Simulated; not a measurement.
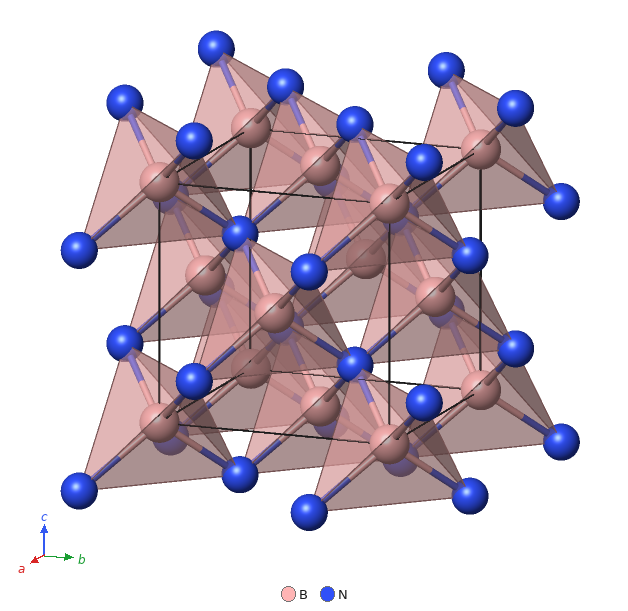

The image is a polyhedral drawing of a crystal, viewed slightly off an axis. The conventional unit cell is outlined; an atom on or near a face, edge or corner is repeated at each equivalent position. Some atoms of the next cells are drawn as well.

BN, space group F-43m (No. 216), a = 3.48 Å, b = 3.48 Å, c = 3.48 Å, α = 90.00°, β = 90.00°, γ = 90.00°.

Computational set-up: DFT LDA, scalar-relativistic, plane waves, PAW, cutoff 420 eV, k-points about 0.27 Å⁻¹ apart, no spin polarisation.

What is the band gap, if any?

Answer. An insulator at this level, with a gap of 4.49 eV on the k-mesh (the true edges may lie between mesh points, so the gap can be somewhat smaller).

It derives from a structure listed in the Materials Project. It was relaxed with the program, DFT LDA, scalar-relativistic, plane waves, PAW under a constraint or pressure on the cell, so some stress remains.

At this level of theory the cell isn't at rest (compressed, at 40 GPa), so its distances can differ from those at equilibrium, the more so the softer the solid.

The LDA cell relaxation behind this (2 atoms in its input) took 42 s (wall time) on one thread of AMD EPYC 9R45 (Zen 5), with a peak memory of 0.43 GiB. Launch command: `dft run input.yaml --threads 1 --pin off --max-ram 3072MiB --backend cpu --events-out ev --progress --plain --runs-dir out`. The host was shared, so the time is rough. The program was a development build.
